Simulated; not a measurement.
# LiCl: phonon dispersion

LiCl in the hexagonal space group P6₃mc, with a = 3.799 Å and c = 6.038 Å. Frequencies computed with LDA by linear response on a 3 × 3 × 2 mesh of wavevectors (a plane-wave cutoff of 420 eV and 6 × 6 × 4 k-points), at the computed lattice constants. The density of states is smoothed a little.

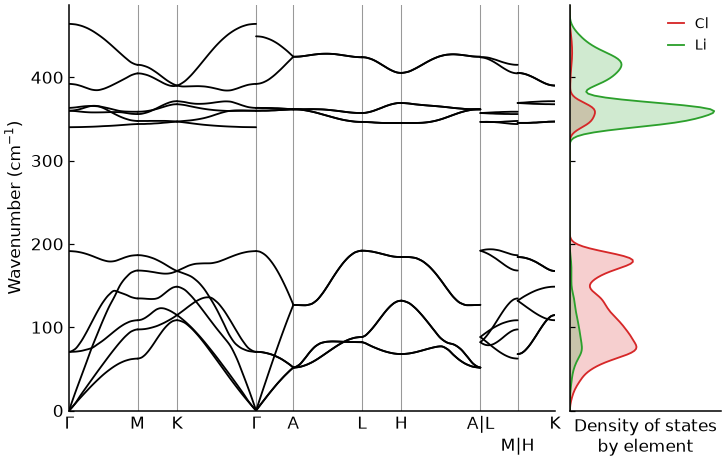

## Read from the plot

1. What is the widest gap in the spectrum on these lines?
2. What is the highest frequency on the path, in cm⁻¹ and in meV?
3. How many atoms does the primitive cell hold, judging by the number of branches?
4. Which of the acoustic branches coincide along a line from Γ?

## Answers

1. It runs from 194 to 340 cm⁻¹, with six branches below it.
2. 464 cm⁻¹, which is 57.5 meV.
3. Four: there are 12 branches, three for each atom.
4. Along Γ–A, for example, the two lowest branches coincide: they are the transverse acoustic pair, which reaches 51.5 cm⁻¹ at A.

Cl has most of the kinetic energy under the gap (about 90 %), Li over it (about 90 %). The LO–TO splitting is included. It puts the highest mode at Γ, approached from M, at 464 cm⁻¹; without it all modes there would lie at 392 cm⁻¹ or below. The splitting depends on the direction from which Γ is reached, so some branches jump there.

This is not the usual form of LiCl, which has the space group Fm3̄m.

The run (DFPT phonons, LDA, LiCl, 4 atoms, k-mesh 6×6×4, cutoff 420 eV, q-mesh 3×3×2) took 2 min on 2 threads of Intel Xeon Platinum 8488C (Sapphire Rapids), shared host.
